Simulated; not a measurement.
**Collinear magnetic orders of CoSb2O6**

Aim: find out whether CoSb2O6 carries moments, and which collinear order costs least.

Calculated with an electronic-structure code; PBEsol with U = 3.5 eV on Co d; plane-wave spin-polarised DFT, collinear, default PAW files, self-consistent single point.

## 1. Set-up

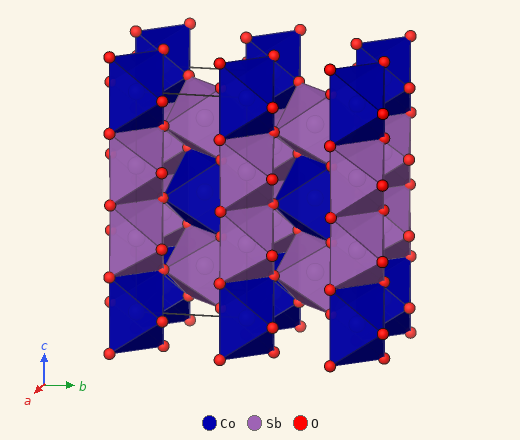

Start, viewed slightly off an axis; cobalt blue, antimony purple, oxygen red. 1×2×1 cells are drawn. Some periodic images of atoms are drawn too.

## 2. Order 1, typed as ferro ++

A self-consistent run from these starting moments shows which magnetic state they lead to.

All moments start parallel, the simplest order.

Contents of input.yaml:

```yaml
crystal:
  lattice:
    - [4.6495, 0.0, 0.0]
    - [0.0, 4.6495, 0.0]
    - [0.0, 0.0, 9.2763]
  atoms:
    - { symbol: Co, position: [0.0, 0.0, 0.0], spin: 3.0 }
    - { symbol: Co, position: [0.5, 0.5, 0.5], spin: 3.0 }
    - { symbol: Sb, position: [0.0, 0.0, 0.3358] }
    - { symbol: Sb, position: [0.5, 0.5, 0.8358] }
    - { symbol: Sb, position: [0.5, 0.5, 0.1642] }
    - { symbol: Sb, position: [0.0, 0.0, 0.6642] }
    - { symbol: O, position: [0.3026, 0.3026, 0.3264] }
    - { symbol: O, position: [0.1974, 0.8026, 0.8264] }
    - { symbol: O, position: [0.6974, 0.6974, 0.3264] }
    - { symbol: O, position: [0.8026, 0.1974, 0.8264] }
    - { symbol: O, position: [0.8026, 0.1974, 0.1736] }
    - { symbol: O, position: [0.6974, 0.6974, 0.6736] }
    - { symbol: O, position: [0.1974, 0.8026, 0.1736] }
    - { symbol: O, position: [0.3026, 0.3026, 0.6736] }
    - { symbol: O, position: [0.3082, 0.3082, 0.0] }
    - { symbol: O, position: [0.1918, 0.8082, 0.5] }
    - { symbol: O, position: [0.6918, 0.6918, 0.0] }
    - { symbol: O, position: [0.8082, 0.1918, 0.5] }
magnetization:
  spin_polarized: true
kpoints:
  mp_grid: { grid: [6, 6, 4] }
hamiltonian:
  xc: pbesol
  hubbard:
    sites: [{ species: Co, l: d, u_eff: 3.5 }]
    projectors: ortho-atomic
scf:
  occupations: { method: fermi_dirac, width: 0.05 }
checkpoint:
  write: ground.run
  compress: false
  write_wavefunctions: false
  write_every: 100000
```

Command:

```bash
> dft run input.yaml --threads 32 --pin off --max-ram 92160MiB --backend cuda --events-out ev --progress --plain --runs-dir out --max-vram 78GiB
```

Numbers of over 12 decimals in the logs are rounded to 6 here.

What it wrote:

```text
Engine: dft, aarch64-unknown-linux-gnu
Pseudopotentials: kind: paw
Pseudopotential: Co, paw, valence charge 17, recommended cutoff 420 eV (normal), Co.paw
Pseudopotential: Sb, paw, valence charge 15, recommended cutoff 420 eV (normal), Sb.paw
Pseudopotential: O, paw, valence charge 6, recommended cutoff 420 eV (normal), O.paw
Functional definition: PBEsol
  exchange = pbesol_x
  correlation = pbesol_c
[...]
Crystal: 18 atoms, lattice volume = 200.534 Å³
Basis set: ecut = 420 eV, 3903 PW (Γ)
Bands: 104, of which v1, the nominal top of the filled ones, is band 83 counted from 1 (82 counted from 0)
Symmetry: 16 space group operations
Space group: P42/mnm (ITA 136), of the structure as read, at distance tolerance 5.9e-5 Å
Magnetic group: BNS 136.495 (UNI 1155), of the structure as read, at distance tolerance 5.9e-5 Å
k-points: 30 of 144
Non-local potential: Co, projectors of the file, l = 0: 3, l = 1: 2, l = 2: 3, l = 3: 1
Non-local potential: Sb, projectors of the file, l = 0: 2, l = 1: 2, l = 2: 2, l = 3: 2
Non-local potential: O, projectors of the file, l = 0: 2, l = 1: 2, l = 2: 1
PAW form: soft (Blöchl's): semilocal exchange-correlation on the pseudo side does not see the compensation charge
PAW frozen core: Co, regenerated for the run's functional, and the local potential with it (the file was generated under x = pbe(κ = 0.804, μ = 0.219515), c = pbe(β = 0.066725))
PAW frozen core: Sb, regenerated for the run's functional, and the local potential with it (the file was generated under x = pbe(κ = 0.804, μ = 0.219515), c = pbe(β = 0.066725))
PAW frozen core: O, regenerated for the run's functional, and the local potential with it (the file was generated under x = pbe(κ = 0.804, μ = 0.219515), c = pbe(β = 0.066725))
PAW one-centre angular grid: Co, 590 points (default); XC on 64 Gauss nodes
PAW one-centre angular grid: Sb, 590 points (default); XC on 64 Gauss nodes
PAW one-centre angular grid: O, 110 points (default); XC on 64 Gauss nodes
Initial density: superposition of atomic densities (chi_scale 0.1, normalization cell, long waves kept (reshape's long-wave potential 0.03 eV rms))
Starting moments: Σ|m| = 6 μB on 2 of 18 sites
Initial wavefunctions: pseudopotential atomic-orbital guess
[...]
Functional: x = pbesol(κ = 0.804, μ = 0.123457), c = pbesol(β = 0.046)
SCF iter   1: F=—  HF=-42552.834232 eV  |F-HF|=—  |Δ(HF+E_count)|=         —  Δρ=2.51e-1 (↑5.78e-2 ↓2.51e-1)  dr2=1.74e2  dr2_m=1.87e1  M=2.822 μB ∫|m|=2.861 μB  β_m=0.30  ethr=3.10e-3  ⟨swp⟩=5.1  Hψ=23259  notcnv=0  defer=184
preconditioner: auto → Kerker (q_TF=auto, 2.644 Å⁻¹)  [metal: Δε(μ)=0.014 eV  Ē_g=19.893 eV  σ=0.050 eV  W_gap=0.07  n_scr=54 (ndim 8)  ℏωp=32.1 eV  f_vac=0.000  D(μ)=13.31/eV (n_scr^D=150)]
spin=Collinear: Kerker preconditioning applied to the charge; magnetization (m = ρ↑ − ρ↓) channel mixes plain (no charge-response kernel on spin).
SCF iter   2: F=—  HF=-42539.462703 eV  |F-HF|=—  |Δ(HF+E_count)|=    1.34e1  Δρ=7.76e-2 (↑4.32e-2 ↓7.76e-2)  dr2=1.20e1  dr2_m=1.83e0  M=6.028 μB ∫|m|=6.060 μB  β_m=1.00  ethr=3.10e-3  ⟨swp⟩=3.5  Hψ=14038  notcnv=0  defer=840
[...]
SCF iter   7: F=—  HF=-42538.935667 eV  |F-HF|=—  |Δ(HF+E_count)|=   1.92e-1  Δρ=1.93e-3 (↑1.82e-3 ↓1.93e-3)  dr2=1.17e-2  dr2_m=2.58e-4  M=6.001 μB ∫|m|=6.091 μB  β_m=0.30  ethr=1.43e-4  ⟨swp⟩=2.0  Hψ=11700  notcnv=0  defer=831
Mixer restart at iter 7: flushing history
spin-set hold released at iteration 7 (site moments contracting): the magnetisation degrees of freedom join the quasi-Newton model from the next iteration; the mixer history was flushed
SCF iter   8: F=—  HF=-42539.070322 eV  |F-HF|=—  |Δ(HF+E_count)|=   1.35e-1  Δρ=1.79e-3 (↑1.32e-3 ↓1.79e-3)  dr2=1.19e-2  dr2_m=4.16e-4  M=6.001 μB ∫|m|=6.089 μB  β_m=0.65  ethr=7.06e-6  ⟨swp⟩=2.1  Hψ=11467  notcnv=0  defer=831
[...]
SCF iter  16: F=-42539.225811 eV  HF=-42539.225811 eV  |F-HF|=2.92e-8  |Δ(HF+E_count)|=   3.25e-8  Δρ=1.92e-6 (↑1.72e-6 ↓1.92e-6)  dr2=4.53e-8  dr2_m=7.65e-10  M=6.000 μB ∫|m|=6.076 μB  ethr=6.02e-11  ⟨swp⟩=2.3  Hψ=11578  notcnv=0
SCF 1 converged in 16 iterations: F = -42539.225811 eV  dr2 = 4.53e-8
  greatest PAW one-centre occupation: 1.004 electrons in one spin orbital (limit 2), on the Co atom at site 0 (counted from 0), in its partial waves of l = 1
concurrent solve slots: 22 of 32 are kept, ahead of what memory takes: no pass of the eigensolver takes more rounds on 22
[...]
Symmetry: 8 space group operations
k-points: 33 of 144
[...]
Starting moments: Σ|m| = 6 μB on 2 of 18 sites; this step starts from the density that it was given
[...]
iter 1 solved again at ethr=2.74e-11 eV; its pass at ethr=6.02e-7 eV (dr2=4.55e-8 eV) is discarded
SCF iter   1: F=—  HF=-42539.225811 eV  |F-HF|=—  |Δ(HF+E_count)|=         —  Δρ=1.94e-6 (↑1.74e-6 ↓1.94e-6)  dr2=4.53e-8  dr2_m=7.52e-10  M=6.000 μB ∫|m|=6.076 μB  ethr=2.74e-11  ⟨swp⟩=1.0  Hψ=31513  notcnv=0
preconditioner: auto → Resta (q_TF=auto, 2.644 Å⁻¹)  ε∞=3.6  [insulator: Δε(μ)=0.726 eV  Ē_g=19.943 eV  σ=0.050 eV  W_gap=1.00  n_scr=54 (ndim 8)  ℏωp=32.1 eV  f_vac=0.030  D(μ)=0.00/eV (n_scr^D=0)  ε∞_Penn≈3.6]
spin=Collinear: Resta preconditioning applied to the charge; magnetization (m = ρ↑ − ρ↓) channel mixes plain (no charge-response kernel on spin).
SCF iter   2: F=—  HF=-42539.219458 eV  |F-HF|=—  |Δ(HF+E_count)|=   6.35e-3  Δρ=4.12e-4 (↑2.19e-4 ↓4.12e-4)  dr2=3.34e-4  dr2_m=3.33e-5  M=6.000 μB ∫|m|=6.075 μB  ethr=6.02e-7  ⟨swp⟩=1.0  Hψ=26431  notcnv=0
SCF iter   3: F=—  HF=-42539.225805 eV  |F-HF|=—  |Δ(HF+E_count)|=   6.35e-3  Δρ=6.05e-5 (↑1.84e-5 ↓6.05e-5)  dr2=6.24e-6  dr2_m=1.76e-6  M=6.000 μB ∫|m|=6.076 μB  ethr=6.02e-7  ⟨swp⟩=1.0  Hψ=14045  notcnv=0
SCF iter   4: F=-42539.225811 eV  HF=-42539.225811 eV  |F-HF|=3.13e-8  |Δ(HF+E_count)|=   5.53e-6  Δρ=2.16e-6 (↑1.90e-6 ↓2.16e-6)  dr2=3.82e-8  dr2_m=8.84e-10  M=6.000 μB ∫|m|=6.076 μB  ethr=6.02e-11  ⟨swp⟩=2.0  Hψ=18238  notcnv=0
SCF 2 converged in 4 iterations: F = -42539.225811 eV  dr2 = 3.82e-8
  greatest PAW one-centre occupation: 1.004 electrons in one spin orbital (limit 2), on the Co atom at site 1 (counted from 0), in its partial waves of l = 1
an SCF along what the orbitals of the run's state read of its open shells (or to have them read: on a GPU, or by another smearing), with 8 of the crystal's symmetry operations given up (33 k-points in place of 30), reached no lower state that the run goes on to. This is no proof of a minimum
SCF converged after 16 iterations
Magnetization: 6.0000 μB (86.0000 up, 80.0000 down)
Absolute magnetization: 6.0728 μB (∫|ρ↑−ρ↓|, with the PAW one-centre terms)
Spin contamination: 0.0141 ħ² per cell (⟨S²⟩ above its minimum at these occupations)
Per-site moments (μB) at R_I (Å): [(2.545766, 0.835945), (2.545766, 0.835945), (0.00335567, 0.815725), (0.00335567, 0.815725), (0.00335567, 0.815725), (0.00335567, 0.815725), (0.038878, 0.819685), (0.038878, 0.819685), (0.038878, 0.819685), (0.038878, 0.819685), (0.038878, 0.819685), (0.038878, 0.819685), (0.038878, 0.819685), (0.038878, 0.819685), (0.040882, 0.815725), (0.040882 [...]
Free energy (F): -42539.225811 eV
Harris-Foulkes:  -42539.225811 eV  (|F-HF|=2.92e-8)
Internal energy: -42539.225782 eV  (E = F + TS)
E sigma→0 (E₀):  -42539.225797 eV
Entropy (-TS):   -0.000029 eV (-0.002 meV/atom)
Fermi energy:    10.729968 eV
--- Per-component energies (eV) ---
  E_band       = -1284.031984
  E_kinetic    = 3833.015675
  E_local      = -16946.006781  (includes V_loc(G=0)·N_el)
  E_nonlocal   = 3009.784090
  E_hartree    = 7099.728281
  E_xc         = -1730.029695
  E_vxc        = -1906.358663  (∫ρ·V_xc dr)
  E_hubbard    = 1.288836  (on-site DFT+U / exact-exchange correction)
  E_vhub       = -22.931729  (the Hubbard potential's part of the band-sum identity)
  E_paw        = -22838.885188  (= ΣΔE_a)
  E_vpaw       = -3451.013282  (= ΣTr[D̂ρ^β])
  E_aug_tail   = 0.029536  (compensation charges beyond the density's cutoff)
  E_ewald      = -14970.278258
  E_core_change = 2.127721  (= ΣΔE_core)
  E_smearing   = -0.000029  (= −TS)
  E_closure    = -0.000000  (closes the sum)
  Σ components = -42539.225811   (vs F -42539.225811, Δ=0.00e0)
Occupation matrices written to <dir>
```

Run time: 5.5 s. Hardware: 1 × NVIDIA GB200 with 32 threads of Arm Neoverse V2, shared host; peak memory 2.6 GiB; 50 s of CPU time.

In the SCF lines HF is the Harris–Foulkes energy and dr2 the Hartree energy of the density residual, in eV; the loop may stop once dr2 is under the threshold and the program's other checks hold. Hψ counts applications of the Hamiltonian.

Site moment by atom:

| atom | site moment (μB) |
| --- | --- |
| Co1 | 2.55 |
| Co2 | 2.55 |
| Sb3 | 0.00 |
| Sb4 | 0.00 |
| Sb5 | 0.00 |
| Sb6 | 0.00 |
| O7 | 0.04 |
| O8 | 0.04 |
| O9 | 0.04 |
| O10 | 0.04 |
| O11 | 0.04 |
| O12 | 0.04 |
| O13 | 0.04 |
| O14 | 0.04 |
| O15 | 0.04 |
| O16 | 0.04 |
| O17 | 0.04 |
| O18 | 0.04 |

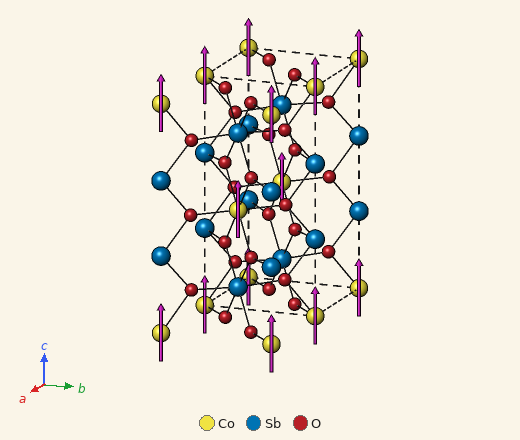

Site moment as arrows, the longest 2.55 μB. Up and down stand for the sign. Arrows give size and sign along the axis of quantisation, drawn up and down the page. 2×1×1 cells are drawn. Some periodic images of atoms are drawn too.

The run ends ferromagnetic, with moments up to 2.55 μB.

## 3. Run 2 (antiferro q=(1/2,1/2,0) +−+−)

Wavevectors q are in fractions of the reciprocal vectors of the first cell as typed.

Opposed moments come next; the k mesh has the same density, so that energies compare.

To compare like with like, the orbital state of the lowest run so far is carried over.

The cell is doubled to 36 atoms to hold this order.

Contents of input.yaml:

```yaml
crystal:
  lattice:
    - [9.299, 0.0, 0.0]
    - [4.6495, 4.6495, 0.0]
    - [0.0, 0.0, 9.2763]
  atoms:
    - { symbol: Co, position: [0.0, 0.0, 0.0], spin: 3.0 }
    - { symbol: Co, position: [0.5, 0.0, 0.0], spin: -3.0 }
    - { symbol: Co, position: [0.0, 0.5, 0.5], spin: 3.0 }
    - { symbol: Co, position: [0.5, 0.5, 0.5], spin: -3.0 }
    - { symbol: Sb, position: [0.0, 0.0, 0.3358] }
    - { symbol: Sb, position: [0.5, 0.0, 0.3358] }
    - { symbol: Sb, position: [0.0, 0.5, 0.8358] }
    - { symbol: Sb, position: [0.5, 0.5, 0.8358] }
    - { symbol: Sb, position: [0.0, 0.5, 0.1642] }
    - { symbol: Sb, position: [0.5, 0.5, 0.1642] }
    - { symbol: Sb, position: [0.0, 0.0, 0.6642] }
    - { symbol: Sb, position: [0.5, 0.0, 0.6642] }
    - { symbol: O, position: [0.0, 0.3026, 0.3264] }
    - { symbol: O, position: [0.5, 0.3026, 0.3264] }
    - { symbol: O, position: [0.6974, 0.8026, 0.8264] }
    - { symbol: O, position: [0.1974, 0.8026, 0.8264] }
    - { symbol: O, position: [0.0, 0.6974, 0.3264] }
    - { symbol: O, position: [0.5, 0.6974, 0.3264] }
    - { symbol: O, position: [0.3026, 0.1974, 0.8264] }
    - { symbol: O, position: [0.8026, 0.1974, 0.8264] }
    - { symbol: O, position: [0.3026, 0.1974, 0.1736] }
    - { symbol: O, position: [0.8026, 0.1974, 0.1736] }
    - { symbol: O, position: [0.0, 0.6974, 0.6736] }
    - { symbol: O, position: [0.5, 0.6974, 0.6736] }
    - { symbol: O, position: [0.6974, 0.8026, 0.1736] }
    - { symbol: O, position: [0.1974, 0.8026, 0.1736] }
    - { symbol: O, position: [0.0, 0.3026, 0.6736] }
    - { symbol: O, position: [0.5, 0.3026, 0.6736] }
    - { symbol: O, position: [0.0, 0.3082, 0.0] }
    - { symbol: O, position: [0.5, 0.3082, 0.0] }
    - { symbol: O, position: [0.6918, 0.8082, 0.5] }
    - { symbol: O, position: [0.1918, 0.8082, 0.5] }
    - { symbol: O, position: [0.0, 0.6918, 0.0] }
    - { symbol: O, position: [0.5, 0.6918, 0.0] }
    - { symbol: O, position: [0.3082, 0.1918, 0.5] }
    - { symbol: O, position: [0.8082, 0.1918, 0.5] }
magnetization:
  spin_polarized: true
kpoints:
  mp_grid: { grid: [3, 6, 4] }
hamiltonian:
  xc: pbesol
  hubbard:
    occupation_matrices:
      a0_more:
        matrix:
          - [0.9903, 0.0, 0.0, 0.0, 0.0011]
          - [0.0, 0.9938, 0.0012, 0.0, 0.0]
          - [0.0, 0.0012, 0.9938, 0.0, 0.0]
          - [0.0, 0.0, 0.0, 0.998, 0.0]
          - [0.0011, 0.0, 0.0, 0.0, 0.9911]
      a0_less:
        matrix:
          - [0.5449, 0.0, 0.0, 0.0, 0.414]
          - [0.0, 0.5685, 0.4191, 0.0, 0.0]
          - [0.0, 0.4191, 0.5685, 0.0, 0.0]
          - [0.0, 0.0, 0.0, 0.0519, 0.0]
          - [0.414, 0.0, 0.0, 0.0, 0.5869]
      a1_more:
        matrix:
          - [0.9903, 0.0, 0.0, 0.0, -0.0011]
          - [0.0, 0.9938, -0.0012, 0.0, 0.0]
          - [0.0, -0.0012, 0.9938, 0.0, 0.0]
          - [0.0, 0.0, 0.0, 0.998, 0.0]
          - [-0.0011, 0.0, 0.0, 0.0, 0.9911]
      a1_less:
        matrix:
          - [0.5449, 0.0, 0.0, 0.0, -0.414]
          - [0.0, 0.5685, -0.4191, 0.0, 0.0]
          - [0.0, -0.4191, 0.5685, 0.0, 0.0]
          - [0.0, 0.0, 0.0, 0.0519, 0.0]
          - [-0.414, 0.0, 0.0, 0.0, 0.5869]
    sites:
      - { site: 0, l: d, u_eff: 3.5, starting_ns: [{ spin: up, occupation_matrix: a0_more }, { spin: down, occupation_matrix: a0_less }] }
      - { site: 1, l: d, u_eff: 3.5, starting_ns: [{ spin: up, occupation_matrix: a0_less }, { spin: down, occupation_matrix: a0_more }] }
      - { site: 2, l: d, u_eff: 3.5, starting_ns: [{ spin: up, occupation_matrix: a1_more }, { spin: down, occupation_matrix: a1_less }] }
      - { site: 3, l: d, u_eff: 3.5, starting_ns: [{ spin: up, occupation_matrix: a1_less }, { spin: down, occupation_matrix: a1_more }] }
    projectors: ortho-atomic
scf:
  occupations: { method: fermi_dirac, width: 0.05 }
  lower_state_search: "off"
checkpoint:
  write: ground.run
  compress: false
  write_wavefunctions: false
  write_every: 100000
```

What it wrote:

```text
[...]
Crystal: 36 atoms, lattice volume = 401.067 Å³
Basis set: ecut = 420 eV, 7763 PW (Γ)
Bands: 208, of which v1, the nominal top of the filled ones, is band 166 counted from 1 (165 counted from 0)
Symmetry: 8 space group operations
[...]
k-points: 24 of 72
[...]
Starting moments: Σ|m| = 12 μB on 4 of 36 sites
Starting magnetic order: antiferromagnet; a translation exchanges its spin sublattices: spin-degenerate at every k-point
[...]
the translation (0.5, 0, 0) carries every atom to within crystal.symmetry.tolerance of an atom of its element with the starting moment reversed, but both spin channels are solved: the dense algebra is the device's
SCF iter   1: F=—  HF=-85103.902632 eV  |F-HF|=—  |Δ(HF+E_count)|=         —  Δρ=1.61e-1 (↑1.61e-1 ↓1.61e-1)  dr2=2.84e2  dr2_m=2.70e1  M=0.000 μB ∫|m|=7.117 μB  β_m=0.30  ethr=3.10e-3  ⟨swp⟩=5.0  Hψ=37657  notcnv=0  defer=361
[...]
SCF iter   9: F=—  HF=-85078.444503 eV  |F-HF|=—  |Δ(HF+E_count)|=   1.15e-3  Δρ=2.47e-4 (↑2.47e-4 ↓2.47e-4)  dr2=4.47e-4  dr2_m=5.03e-5  M=-0.000 μB ∫|m|=12.032 μB  β_m=0.87  ethr=3.40e-7  ⟨swp⟩=2.2  Hψ=17690  notcnv=0  defer=1702
[...]
SCF iter  13: F=—  HF=-85078.448678 eV  |F-HF|=—  |Δ(HF+E_count)|=   4.83e-7  Δρ=5.83e-6 (↑5.83e-6 ↓5.81e-6)  dr2=3.73e-7  dr2_m=5.77e-9  M=-0.000 μB ∫|m|=12.032 μB  β_m=0.93  ethr=2.53e-10  ⟨swp⟩=2.5  Hψ=16277  notcnv=0  defer=1702
[...]
SCF iter  15: F=-85078.448678 eV  HF=-85078.448678 eV  |F-HF|=2.04e-9  |Δ(HF+E_count)|=   8.22e-8  Δρ=6.42e-7 (↑6.42e-7 ↓6.41e-7)  dr2=6.33e-9  dr2_m=4.20e-11  M=-0.000 μB ∫|m|=12.032 μB  ethr=3.01e-11  ⟨swp⟩=2.0  Hψ=26378  notcnv=0
SCF 1 converged in 15 iterations: F = -85078.448678 eV  dr2 = 6.33e-9
[...]
SCF converged after 15 iterations
Magnetization: -0.0000 μB (166.0000 up, 166.0000 down)
Absolute magnetization: 12.0305 μB (∫|ρ↑−ρ↓|, with the PAW one-centre terms)
[...]
Per-site moments (μB) at R_I (Å): [(2.544918, 0.835945), (-2.544918, 0.835945), (2.545099, 0.835945), (-2.545099, 0.835945), (-7.357211898727096e-5, 0.815725), (7.357653658889809e-5, 0.815725), (-0.000946967, 0.815725), (0.000946969, 0.815725), (-0.000946967, 0.815725), (0.000946969, 0.815725), (-7.35721189868853e-5, 0.815725), (7.357653658860982e-5, 0.815725), (0.027445, 0.819685), (-0.027445, 0.819685), (-0.036337, 0.819685), (0.0363366 [...]
Free energy (F): -85078.448678 eV
[...]
Internal energy: -85078.448598 eV  (E = F + TS)
E sigma→0 (E₀):  -85078.448638 eV
Entropy (-TS):   -0.000080 eV (-0.002 meV/atom)
Fermi energy:    10.763490 eV
[...]
--- Specified on-site occupations, and those of the state reported ---
  electrons in the specified blocks: 29.1508 specified, 29.1533 found
  site 3 (l=d) ↑: largest change of an orbital's occupation 0.0010; electrons 2.3207 specified, 2.3208 found; spectral distance 0.0006
  site 2 (l=d) ↓: largest change of an orbital's occupation 0.0010; electrons 2.3207 specified, 2.3208 found; spectral distance 0.0006
[...]
Occupation matrices written to <dir>
```

Wall time 3.3 s (1 × NVIDIA GB200 with 32 threads); peak memory 1.8 GiB.

Site moment by element, in μB:

| element | atoms | mean | spread (r.m.s.) | least | largest |
| --- | --- | --- | --- | --- | --- |
| Co | 4 | 0.00 | 2.55 | -2.55 | 2.55 |
| Sb | 8 | 0.00 | 0.00 | 0.00 | 0.00 |
| O | 24 | 0.00 | 0.03 | -0.04 | 0.04 |

The atoms farthest from the mean of their element:

| atom | x, y, z (Å) | site moment (μB) |
| --- | --- | --- |
| Co4 | 6.97, 2.32, 4.64 | -2.55 |
| Co3 | 2.32, 2.32, 4.64 | 2.55 |
| Co2 | 4.65, 0.00, 0.00 | -2.54 |
| Co1 | 0.00, 0.00, 0.00 | 2.54 |
| O31 | 10.19, 3.76, 4.64 | 0.04 |
| O32 | 5.54, 3.76, 4.64 | -0.04 |
| O35 | 3.76, 0.89, 4.64 | 0.04 |
| O36 | 8.41, 0.89, 4.64 | -0.04 |

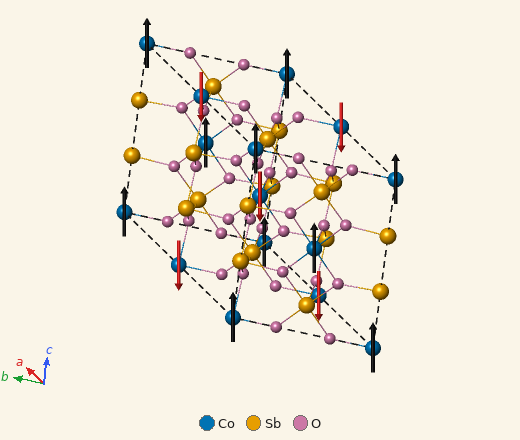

Site moment as arrows, the longest 2.55 μB. Up and down stand for the sign. Arrows give size and sign along the axis of quantisation, drawn up and down the page. The two directions have two colours. Some periodic images of atoms are drawn too.

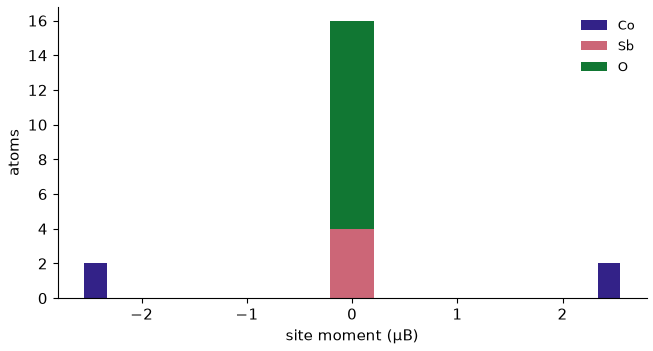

Site moment as a stacked histogram.

The run ends antiferromagnetic, with moments up to 2.55 μB, 0.0818 meV an atom above the first run in free energy.

(Continued in part 2 of 3.)

[Logs and program files are shortened in this print: banners, set-up blocks, solver, clock and traceback lines can be left out without a mark of their own.]

[Logs are printed without paths, hosts, clocks, repeated set-up lines and the standing remarks that a program may print on its own settings, such as how far it seeks lower states.]

[Hosts, paths, dates, database ids (printed as entryN), source tags and the programs' standing remarks are cut or masked in the printed files.]

[Where a cell is said to come from a database of computed structures, the database is the Materials Project.]
